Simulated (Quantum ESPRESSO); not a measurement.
**NaNiO2: which magnetic order is lowest**

Aim: find out which collinear order of NaNiO2 costs least.

Program: Quantum ESPRESSO 7.5. Level of theory: PBEsol; plane waves with GBRV 1.5 PBEsol potentials, no spin-orbit coupling. Results are calculated unless marked as measured.

**Measured values to reproduce.**

“Ordering and Spin Waves in NaNiO2 : A Stacked Quantum Ferromagnet” (2004, arxiv:cond-mat/0409727) reports for NaNiO2, monoclinic Jahn-Teller distorted layered structure, by neutron diffraction (30 g polycrystalline, solid-state synthesis in O2): moment (ordered moment per Ni, approximate) about 1 μB [only stated as consistent with modelling of very weak magnetic Bragg peaks; no refined …].

## Step 1: The starting structure

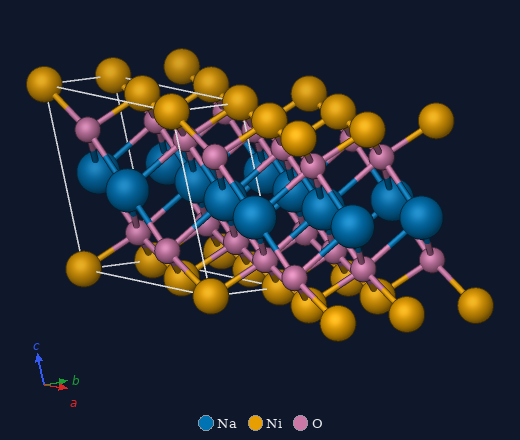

The cell as given, slightly off an axis (sodium blue, nickel orange, oxygen pink). 2×2×1 cells are drawn. This picture shows the conventional cell, with its axes. Some periodic images of atoms are drawn too.

The cell comes from the Crystallography Open Database.

## Step 2: Run 1, typed as ferro +

The signs are those of the starting moments on the seeded atoms, the atoms that are given a moment.

Contents of pw.in:

```
&CONTROL
  calculation = 'scf'
  prefix = 'pwscf'
  outdir = './tmp'
  pseudo_dir = './pseudo'
  disk_io = 'nowf'
/
&SYSTEM
  ibrav = 0
  nat = 4
  ntyp = 3
  ecutwfc = 40
  ecutrho = 280
  nbnd = 29
  occupations = 'smearing'
  smearing = 'fd'
  degauss = 0.00367493
  nspin = 2
  starting_magnetization(1) = 0
  starting_magnetization(2) = 0.1111
  starting_magnetization(3) = 0
/
&ELECTRONS
  conv_thr = 8d-09
  electron_maxstep = 150
  mixing_beta = 0.3
/
ATOMIC_SPECIES
Na     22.9898 na_pbesol_v1.5.uspp.F.UPF
Ni     58.6934 ni_pbesol_v1.4.uspp.F.UPF
O      15.9990 o_pbesol_v1.2.uspp.F.UPF
CELL_PARAMETERS angstrom
   2.6650000000   -1.4300000000    0.0000000000
   2.6650000000    1.4300000000    0.0000000000
  -1.9576592612    0.0000000000    5.2359975379
ATOMIC_POSITIONS crystal
Na      0.5000000000    0.5000000000    0.5000000000
Ni      0.0000000000    0.0000000000    0.0000000000
O       0.2780000000    0.2780000000    0.7950000000
O       0.7220000000    0.7220000000    0.2050000000
K_POINTS automatic
8 8 4 0 0 0
```

The run is started by

```bash
$ OMP_NUM_THREADS=1 mpirun -n 4 pw.x -nk 4 -in pw.in > pw.out
```

What it wrote:

```text
Program PWSCF v.7.5 starts

     Message from routine setup:
     using ibrav=0 with symmetry is DISCOURAGED, use correct ibrav instead

     K-points division:     npool     =       4
     Subspace diagonalization in iterative solution of the eigenvalue problem:

     G-vector sticks info
     --------------------
     sticks:   dense  smooth     PW     G-vecs:    dense   smooth      PW
     Sum         613     343    117                21345     9199    1841

     Using Slab Decomposition

     bravais-lattice index     =            0
     lattice parameter (alat)  =       5.7153  a.u.
     unit-cell volume          =     269.3142 (a.u.)^3
     number of atoms/cell      =            4
     number of atomic types    =            3
     number of electrons       =        39.00
     number of Kohn-Sham states=           29
     kinetic-energy cutoff     =      40.0000  Ry
     charge density cutoff     =     280.0000  Ry
     scf convergence threshold =      8.0E-09
     mixing beta               =       0.3000
     number of iterations used =            8  plain     mixing
     Exchange-correlation= SLA  PW   PSX  PSC
                           (   1   4  10   8   0   0   0)

     celldm(1)=   5.715328  celldm(2)=   0.000000  celldm(3)=   0.000000
     celldm(4)=   0.000000  celldm(5)=   0.000000  celldm(6)=   0.000000

     crystal axes: (cart. coord. in units of alat)
               a(1) = (   0.881160  -0.472818   0.000000 )
               a(2) = (   0.881160   0.472818   0.000000 )
               a(3) = (  -0.647284   0.000000   1.731239 )

     reciprocal axes: (cart. coord. in units 2 pi/alat)
               b(1) = (  0.567434 -1.057490  0.212155 )
               b(2) = (  0.567434  1.057490  0.212155 )
               b(3) = ( -0.000000  0.000000  0.577621 )

     PseudoPot. # 1 for Na read from file:
     na_pbesol_v1.5.uspp.F.UPF
     Pseudo is Ultrasoft, Zval =  9.0
     Generated by new atomic code, or converted to UPF format
     Using radial grid of  819 points,  5 beta functions with:
                l(1) =   0
                l(2) =   0
                l(3) =   1
                l(4) =   1
                l(5) =   2
     Q(r) pseudized with  8 coefficients,  rinner =    1.250   1.250   1.250
                                                       1.250   1.250

     PseudoPot. # 2 for Ni read from file:
     ni_pbesol_v1.4.uspp.F.UPF
     Pseudo is Ultrasoft + core correction, Zval = 18.0
     Generated by new atomic code, or converted to UPF format
     Using radial grid of  865 points,  6 beta functions with:
                l(1) =   0
                l(2) =   0
                l(3) =   1
                l(4) =   1
                l(5) =   2
                l(6) =   2
     Q(r) pseudized with 10 coefficients,  rinner =    0.980   0.980   0.980
                                                       0.980   0.980

     PseudoPot. # 3 for O  read from file:
     o_pbesol_v1.2.uspp.F.UPF
     Pseudo is Ultrasoft + core correction, Zval =  6.0
     Generated by new atomic code, or converted to UPF format
     Using radial grid of  737 points,  5 beta functions with:
                l(1) =   0
                l(2) =   0
                l(3) =   1
                l(4) =   1
                l(5) =   2
     Q(r) pseudized with  8 coefficients,  rinner =    0.900   0.900   0.900
                                                       0.900   0.900

     atomic species   valence    mass     pseudopotential
     Na                9.00    22.98980     Na( 1.00)
     Ni               18.00    58.69340     Ni( 1.00)
     O                 6.00    15.99900     O ( 1.00)

     Starting magnetic structure
     atomic species   magnetization
     Na              0.000
     Ni              0.111
     O               0.000

      4 Sym. Ops., with inversion, found

   Cartesian axes

     site n.     atom                  positions (alat units)
         1        Na     tau(   1) = (   0.5575183   0.0000000   0.8656197  )
         2        Ni     tau(   2) = (   0.0000000   0.0000000   0.0000000  )
         3        O      tau(   3) = (  -0.0246656  -0.0000000   1.3763353  )
         4        O      tau(   4) = (   1.1397022  -0.0000000   0.3549041  )

     number of k points=    78  Fermi-Dirac smearing, width (Ry)=  0.0037
                       cart. coord. in units 2pi/alat
        k(    1) = (   0.0000000   0.0000000   0.0000000), wk =   0.0039062
        k(    2) = (   0.0000000   0.0000000   0.1444052), wk =   0.0078125
        k(    3) = (   0.0000000   0.0000000  -0.2888104), wk =   0.0039062
        k(    4) = (   0.0709292   0.1321863   0.0265193), wk =   0.0156250
        k(    5) = (   0.0709292   0.1321863   0.1709246), wk =   0.0156250
        [... 73 further k-points ...]

     Dense  grid:    21345 G-vectors     FFT dimensions: (  32,  32,  60)

     Smooth grid:     9199 G-vectors     FFT dimensions: (  24,  24,  45)

     Check: negative core charge=   -0.000009
     Generating pointlists ...
     new r_m :   0.3125 (alat units)  1.7858 (a.u.) for type    1
     new r_m :   0.2662 (alat units)  1.5212 (a.u.) for type    2
     new r_m :   0.2662 (alat units)  1.5212 (a.u.) for type    3

     Initial potential from superposition of free atoms

     starting charge      36.9936, renormalised to      39.0000
     Starting wfcs are   26 randomized atomic wfcs +    3 random wfcs

     Self-consistent Calculation

     iteration #  1     ecut=    40.00 Ry     beta= 0.30
     Davidson diagonalization with overlap
     ethr =  1.00E-02,  avg # of iterations =  5.4

     total energy              =    -498.11696120 Ry
     estimated scf accuracy    <      15.02123221 Ry

     total magnetization       =     1.56 Bohr mag/cell
     absolute magnetization    =     1.67 Bohr mag/cell

     iteration #  2     ecut=    40.00 Ry     beta= 0.30
     Davidson diagonalization with overlap
     ethr =  1.00E-02,  avg # of iterations =  2.9

     total energy              =    -501.86723286 Ry
     estimated scf accuracy    <      10.81748650 Ry

     total magnetization       =     0.27 Bohr mag/cell
     absolute magnetization    =     0.29 Bohr mag/cell

     iteration #  3     ecut=    40.00 Ry     beta= 0.30
     Davidson diagonalization with overlap
     ethr =  1.00E-02,  avg # of iterations =  2.0

     total energy              =    -502.70736948 Ry
     estimated scf accuracy    <       0.23336567 Ry

     total magnetization       =     1.00 Bohr mag/cell
     absolute magnetization    =     1.04 Bohr mag/cell

     [... further iterations left out ...]

     iteration # 11     ecut=    40.00 Ry     beta= 0.30
     Davidson diagonalization with overlap
     ethr =  1.89E-08,  avg # of iterations =  1.5

     total energy              =    -502.74255757 Ry
     estimated scf accuracy    <       0.00000123 Ry

     total magnetization       =     1.00 Bohr mag/cell
     absolute magnetization    =     1.03 Bohr mag/cell

     iteration # 12     ecut=    40.00 Ry     beta= 0.30
     Davidson diagonalization with overlap
     ethr =  3.16E-09,  avg # of iterations =  1.3

     total energy              =    -502.74255840 Ry
     estimated scf accuracy    <       0.00000007 Ry

     total magnetization       =     1.00 Bohr mag/cell
     absolute magnetization    =     1.03 Bohr mag/cell

     iteration # 13     ecut=    40.00 Ry     beta= 0.30
     Davidson diagonalization with overlap
     ethr =  1.73E-10,  avg # of iterations =  2.0

     total energy              =    -502.74255875 Ry
     estimated scf accuracy    <       0.00000001 Ry

     total magnetization       =     1.00 Bohr mag/cell
     absolute magnetization    =     1.03 Bohr mag/cell

     iteration # 14     ecut=    40.00 Ry     beta= 0.30
     Davidson diagonalization with overlap
     ethr =  2.64E-11,  avg # of iterations =  1.5

     Magnetic moment per site  (integrated on atomic sphere of radius R)
     atom   1 (R=0.312)  charge=  7.9735  magn=  0.0043
     atom   2 (R=0.266)  charge= 15.2885  magn=  0.7117
     atom   3 (R=0.266)  charge=  5.2896  magn=  0.1209
     atom   4 (R=0.266)  charge=  5.2896  magn=  0.1209

     End of self-consistent calculation

     Number of k-points >= 100: set verbosity='high' to print the bands.

     the Fermi energy is     9.3290 ev

!    total energy              =    -502.74255905 Ry
     estimated scf accuracy    <          2.4E-09 Ry
     smearing contrib. (-TS)   =      -0.00054552 Ry
     internal energy E=F+TS    =    -502.74201353 Ry

     The total energy is F=E-TS. E is the sum of the following terms:
     one-electron contribution =    -345.45460861 Ry
     hartree contribution      =     191.20167621 Ry
     xc contribution           =     -63.62148390 Ry
     ewald contribution        =    -284.86759724 Ry

     total magnetization       =     1.00 Bohr mag/cell
     absolute magnetization    =     1.03 Bohr mag/cell

     convergence has been achieved in  14 iterations

=------------------------------------------------------------------------------=
   JOB DONE.
=------------------------------------------------------------------------------=
```

The job ended after 18 s (4 MPI ranks of AMD EPYC 9R14 (Zen 4), shared host; peak memory 0.42 GiB; 69 s of CPU time).

Spin moment in the atom's sphere by atom:

| atom | spin moment in the atom's sphere (μB) |
| --- | --- |
| Na1 | 0.004 |
| Ni2 | 0.712 |
| O3 | 0.121 |
| O4 | 0.121 |

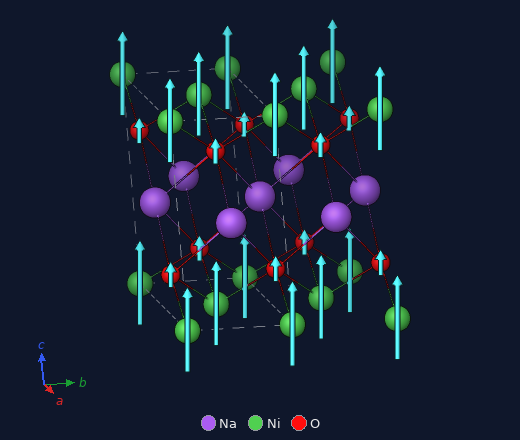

Spin moment in the atom's sphere as arrows, the longest 0.712 μB. Up and down stand for the sign. Arrows give size and sign along the axis of quantisation, drawn up and down the page. Each arrow also spans its atom, so small moments look longer than they are. 1×2×1 conventional cells are drawn. Some periodic images of atoms are drawn too.

Numbers from this step:

```yaml
smearing_term_ts: 0.007422 eV
magnetization: 0.999 μB
absolute_magnetization: 1.034 μB
final_state: ferromagnetic
```

## Step 3: Start 2: antiferro q=(1/2,1/2,0) +−

The cell is doubled to 8 atoms to hold this order. The wavevector q is in fractions of the reciprocal vectors of the crystal's primitive cell, as the cells of these inputs are built from it; moments change sign between cells as cos(2π q·R).

Contents of pw.in:

```
&CONTROL
  calculation = 'scf'
  prefix = 'pwscf'
  outdir = './tmp'
  pseudo_dir = './pseudo'
  disk_io = 'nowf'
/
&SYSTEM
  ibrav = 0
  nat = 8
  ntyp = 4
  ecutwfc = 40
  ecutrho = 280
  nbnd = 51
  occupations = 'smearing'
  smearing = 'fd'
  degauss = 0.00367493
  nspin = 2
  starting_magnetization(1) = 0
  starting_magnetization(2) = 0.1111
  starting_magnetization(3) = -0.1111
  starting_magnetization(4) = 0
/
&ELECTRONS
  conv_thr = 1.6d-08
  electron_maxstep = 150
  mixing_beta = 0.3
/
ATOMIC_SPECIES
Na     22.9898 na_pbesol_v1.5.uspp.F.UPF
Ni1    58.6934 ni_pbesol_v1.4.uspp.F.UPF
Ni2    58.6934 ni_pbesol_v1.4.uspp.F.UPF
O      15.9990 o_pbesol_v1.2.uspp.F.UPF
CELL_PARAMETERS angstrom
   5.3300000000   -2.8600000000    0.0000000000
   5.3300000000    0.0000000000    0.0000000000
  -1.9576592612    0.0000000000    5.2359975379
ATOMIC_POSITIONS crystal
Na      0.0000000000    0.5000000000    0.5000000000
Na      0.5000000000    0.5000000000    0.5000000000
Ni1     0.0000000000    0.0000000000    0.0000000000
Ni2     0.5000000000    0.0000000000    0.0000000000
O       0.0000000000    0.2780000000    0.7950000000
O       0.5000000000    0.2780000000    0.7950000000
O       0.0000000000    0.7220000000    0.2050000000
O       0.5000000000    0.7220000000    0.2050000000
K_POINTS automatic
4 8 4 0 0 0
```

What it wrote:

```text
[banner, memory and clock lines left out]
Program PWSCF v.7.5 starts

     Message from routine setup:
     using ibrav=0 with symmetry is DISCOURAGED, use correct ibrav instead

     bravais-lattice index     =            0
     lattice parameter (alat)  =      11.4307  a.u.
     unit-cell volume          =     538.6284 (a.u.)^3
     number of atoms/cell      =            8
     number of atomic types    =            4
     number of electrons       =        78.00
     number of Kohn-Sham states=           51
     kinetic-energy cutoff     =      40.0000  Ry
     charge density cutoff     =     280.0000  Ry
     scf convergence threshold =      1.6E-08
     mixing beta               =       0.3000
     number of iterations used =            8  plain     mixing
     Exchange-correlation= SLA  PW   PSX  PSC
                           (   1   4  10   8   0   0   0)

     celldm(1)=  11.430656  celldm(2)=   0.000000  celldm(3)=   0.000000
     celldm(4)=   0.000000  celldm(5)=   0.000000  celldm(6)=   0.000000

     crystal axes: (cart. coord. in units of alat)
               a(1) = (   0.881160  -0.472818   0.000000 )
               a(2) = (   0.881160   0.000000   0.000000 )
               a(3) = (  -0.323642   0.000000   0.865620 )

     reciprocal axes: (cart. coord. in units 2 pi/alat)
               b(1) = (  0.000000 -2.114980  0.000000 )
               b(2) = (  1.134867  2.114980  0.424310 )
               b(3) = ( -0.000000  0.000000  1.155242 )

     PseudoPot. # 1 for Na read from file:
     na_pbesol_v1.5.uspp.F.UPF
     Pseudo is Ultrasoft, Zval =  9.0

     PseudoPot. # 2 for Ni read from file:
     ni_pbesol_v1.4.uspp.F.UPF
     Pseudo is Ultrasoft + core correction, Zval = 18.0

     PseudoPot. # 3 for Ni read from file:
     ni_pbesol_v1.4.uspp.F.UPF
     Pseudo is Ultrasoft + core correction, Zval = 18.0

     PseudoPot. # 4 for O  read from file:
     o_pbesol_v1.2.uspp.F.UPF
     Pseudo is Ultrasoft + core correction, Zval =  6.0

     atomic species   valence    mass     pseudopotential
     Na                9.00    22.98980     Na( 1.00)
     Ni1              18.00    58.69340     Ni( 1.00)
     Ni2              18.00    58.69340     Ni( 1.00)
     O                 6.00    15.99900     O ( 1.00)

     Starting magnetic structure
     atomic species   magnetization
     Na              0.000
     Ni1             0.111
     Ni2            -0.111
     O               0.000

      4 Sym. Ops., with inversion, found

   Cartesian axes

     site n.     atom                  positions (alat units)
         1        Na     tau(   1) = (   0.2787592   0.0000000   0.4328098  )
         2        Na     tau(   2) = (   0.7193393  -0.2364089   0.4328098  )
         3        Ni1    tau(   3) = (   0.0000000   0.0000000   0.0000000  )
         4        Ni2    tau(   4) = (   0.4405801  -0.2364089   0.0000000  )
         5        O      tau(   5) = (  -0.0123328   0.0000000   0.6881677  )
         6        O      tau(   6) = (   0.4282473  -0.2364089   0.6881677  )
         7        O      tau(   7) = (   0.5698511   0.0000000   0.1774520  )
         8        O      tau(   8) = (   1.0104312  -0.2364089   0.1774520  )

     number of k points=    46  Fermi-Dirac smearing, width (Ry)=  0.0037
                       cart. coord. in units 2pi/alat
        k(    1) = (   0.0000000   0.0000000   0.0000000), wk =   0.0078125
        k(    2) = (   0.0000000   0.0000000   0.2888104), wk =   0.0156250
        k(    3) = (   0.0000000   0.0000000  -0.5776209), wk =   0.0078125
        k(    4) = (   0.1418584   0.2643725   0.0530387), wk =   0.0312500
        k(    5) = (   0.1418584   0.2643725   0.3418491), wk =   0.0312500
        [... 41 further k-points ...]

     Dense  grid:    42695 G-vectors     FFT dimensions: (  64,  54,  60)

     Smooth grid:    18387 G-vectors     FFT dimensions: (  48,  45,  45)

     Check: negative core charge=   -0.000009
     Generating pointlists ...
     new r_m :   0.1562 (alat units)  1.7858 (a.u.) for type    1
     new r_m :   0.1331 (alat units)  1.5212 (a.u.) for type    2
     new r_m :   0.1331 (alat units)  1.5212 (a.u.) for type    3
     new r_m :   0.1331 (alat units)  1.5212 (a.u.) for type    4

     Initial potential from superposition of free atoms

     starting charge      73.9871, renormalised to      78.0000
     Starting wfcs are   52 randomized atomic wfcs

     Self-consistent Calculation

     iteration #  1     ecut=    40.00 Ry     beta= 0.30
     Davidson diagonalization with overlap
     ethr =  1.00E-02,  avg # of iterations =  5.4

     total energy              =    -996.56353235 Ry
     estimated scf accuracy    <      29.32538616 Ry

     total magnetization       =    -0.00 Bohr mag/cell
     absolute magnetization    =     3.02 Bohr mag/cell

     iteration #  2     ecut=    40.00 Ry     beta= 0.30
     Davidson diagonalization with overlap
     ethr =  1.00E-02,  avg # of iterations =  3.1

     total energy              =   -1003.71127693 Ry
     estimated scf accuracy    <      21.10256965 Ry

     total magnetization       =    -0.00 Bohr mag/cell
     absolute magnetization    =     0.38 Bohr mag/cell

     [... further iterations left out ...]

     iteration # 15     ecut=    40.00 Ry     beta= 0.30
     Davidson diagonalization with overlap
     ethr =  1.58E-10,  avg # of iterations =  2.0

     total energy              =   -1005.48207898 Ry
     estimated scf accuracy    <       0.00000002 Ry

     total magnetization       =    -0.00 Bohr mag/cell
     absolute magnetization    =     2.00 Bohr mag/cell

     iteration # 16     ecut=    40.00 Ry     beta= 0.30
     Davidson diagonalization with overlap
     ethr =  2.51E-11,  avg # of iterations =  1.8

     Magnetic moment per site  (integrated on atomic sphere of radius R)
     atom   1 (R=0.156)  charge=  7.9735  magn=  0.0048
     atom   2 (R=0.156)  charge=  7.9735  magn= -0.0048
     atom   3 (R=0.133)  charge= 15.2872  magn=  0.7234
     atom   4 (R=0.133)  charge= 15.2872  magn= -0.7234
     atom   5 (R=0.133)  charge=  5.2903  magn=  0.0948
     atom   6 (R=0.133)  charge=  5.2903  magn= -0.0948
     atom   7 (R=0.133)  charge=  5.2903  magn=  0.0948
     atom   8 (R=0.133)  charge=  5.2903  magn= -0.0948

     End of self-consistent calculation

     [... lines left out ...]
     the Fermi energy is     9.3529 ev

!    total energy              =   -1005.48207915 Ry
     estimated scf accuracy    <          6.8E-09 Ry
     smearing contrib. (-TS)   =      -0.00156796 Ry
     internal energy E=F+TS    =   -1005.48051119 Ry

     The total energy is F=E-TS. E is the sum of the following terms:
     one-electron contribution =    -690.86960891 Ry
     hartree contribution      =     382.36769458 Ry
     xc contribution           =    -127.24340238 Ry
     ewald contribution        =    -569.73519448 Ry

     total magnetization       =    -0.00 Bohr mag/cell
     absolute magnetization    =     2.00 Bohr mag/cell

     convergence has been achieved in  16 iterations
```

Elapsed: 62 s, on 4 MPI ranks; peak memory 0.72 GiB; 4.1 min of CPU time.

Spin moment in the atom's sphere by atom:

| atom | spin moment in the atom's sphere (μB) |
| --- | --- |
| Na1 | 0.005 |
| Na2 | -0.005 |
| Ni3 | 0.723 |
| Ni4 | -0.723 |
| O5 | 0.095 |
| O6 | -0.095 |
| O7 | 0.095 |
| O8 | -0.095 |

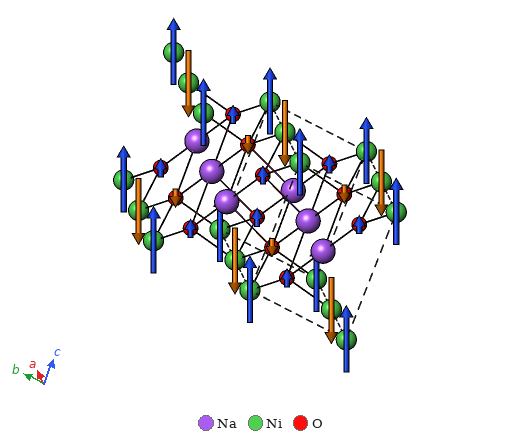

Spin moment in the atom's sphere as arrows, the longest 0.723 μB. Up and down stand for the sign. Arrows give size and sign along the axis of quantisation, drawn up and down the page. Each arrow also spans its atom, so small moments look longer than they are. The two directions have two colours. Bonds to atoms that aren't drawn are left out. 1×2×1 cells are drawn. Some periodic images of atoms are drawn too.

Numbers from this step:

- smearing term TS: 0.02133 eV
- magnetization: 0 μB
- absolute magnetization: 2.001 μB
- final state: antiferromagnetic

(Part 1 of 2 ends here.)

[Logs and program files are shortened in this print: banners, set-up blocks, solver, clock and traceback lines can be left out without a mark of their own.]

[Logs are printed without paths, hosts, clocks, repeated set-up lines and the standing remarks that a program may print on its own settings, such as how far it seeks lower states.]

[Hosts, paths, dates, database ids (printed as entryN), source tags and the programs' standing remarks are cut or masked in the printed files.]

[Where a cell is said to come from a database of computed structures, the database is the Materials Project.]
